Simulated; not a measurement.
## MoS2 (P6_3/mmc): energy less the reference against volume, fitted and tested on a withheld row

The database entry behind the starting cell differs from later determinations by our own check (about 0.3 % long), so it need not match the best structure at ambient conditions.

System: MoS2 (P6_3/mmc), 4 S and 2 Mo in the cell. From the study “Phonons of MoS2 (P6_3/mmc) against volume”.

Method: DFT PBE+D3(BJ), scalar-relativistic, plane waves, PAW; PAW set soft_1. Settings shared by all rows: cutoff 420 eV, 12×12×4 k-mesh. Only the zone centre was solved, so an instability at another wavevector cannot show here.

Each row is one cell with its response, relaxed at fixed volume as far as symmetry leaves anything free; energies are extrapolated to zero smearing, and E0 is that at rest; the axis is the Cartesian z axis of the cell; shape and atoms are relaxed in each cell where symmetry leaves them free.

The table, with one value held back:

| volume (Å³/atom) | energy less the reference (meV/atom) |
| --- | --- |
| 15.577 | 38.31 |
| 15.923 | ? |
| 16.269 | 11.86 |
| 16.616 | 4.87 |
| 16.962 | 1.12 |
| 17.135 | 0.27 |
| 17.308 | 0.00 |
| 17.654 | 0.95 |
| 18 | 3.47 |
| 18.346 | 7.13 |

Fit the rows given and predict the energy less the reference at volume = 15.923 Å³/atom.

**Law.** Energy against volume follows the Birch–Murnaghan form, which is a polynomial in the Eulerian strain: third order, a cubic in t = (V/17.135)^(−2/3) − 1. In symbols, E = c0 + c1 t + c2 t² + c3 t³, with energy less the reference in meV/atom.

**Fit.** Least squares on 9 rows gives c0 = 0.29407, c1 = 83.1864, c2 = 6236.1 and c3 = 20245.4.

| volume (Å³/atom) | t | computed | fit | computed − fit |
| --- | --- | --- | --- | --- |
| 15.577 | 0.065615 | 38.31 | 38.320 | -0.010 |
| 16.269 | 0.035179 | 11.86 | 11.820 | 0.040 |
| 16.616 | 0.020716 | 4.87 | 4.874 | -0.004 |
| 16.962 | 0.006788 | 1.12 | 1.152 | -0.032 |
| 17.135 | 0 | 0.27 | 0.294 | -0.024 |
| 17.308 | -0.0066747 | 0.00 | 0.011 | -0.011 |
| 17.654 | -0.019696 | 0.95 | 0.920 | 0.030 |
| 18 | -0.032299 | 3.47 | 3.431 | 0.039 |
| 18.346 | -0.044505 | 7.13 | 7.159 | -0.029 |

The slope vanishes at t = -0.006902, so the minimum lies at V = 17.135 × (1 + t)^(−3/2) = 17.31 Å³/atom. There B = V d²E/dV² = (4/9)(1 + t)² (d²E/dt²) / V = 47.2 GPa.

**Prediction.** At volume = 15.923 Å³/atom, t = 0.050121, so the law predicts 22.679 meV/atom. The computed value is 22.76 meV/atom, 0.081 above the prediction. The row lies between fitted rows, so this is an interpolation. The miss is 3 times the rms residual of the fit, 0.027.

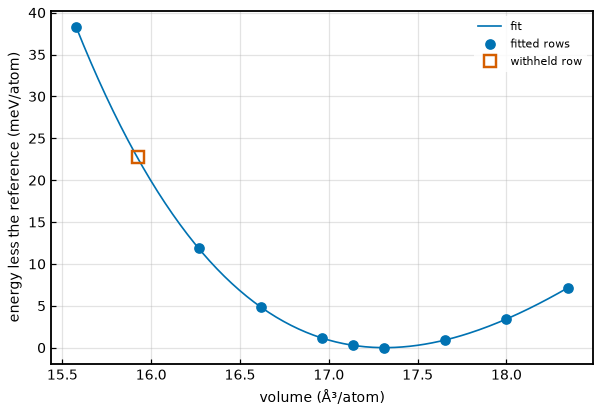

The rows, the fitted law and the withheld row.

Wall times in the study that this comes from, which may hold more runs than are used here (PBE+D3(BJ), MoS2, 6 atoms, k-mesh 12×12×4, cutoff 420 eV), all on 4 threads of Arm Neoverse V1, shared host:

| run | runs | wall time |
| --- | --- | --- |
| cell relaxation | 11 | 13 to 26 s each |
| DFPT phonons and Raman tensors | 1 | 11 min |
| DFPT phonons | 9 | 2.6 to 3 min each |

[Hosts, paths, dates, database ids (printed as entryN), source tags and the programs' standing remarks are cut or masked in the printed files.]
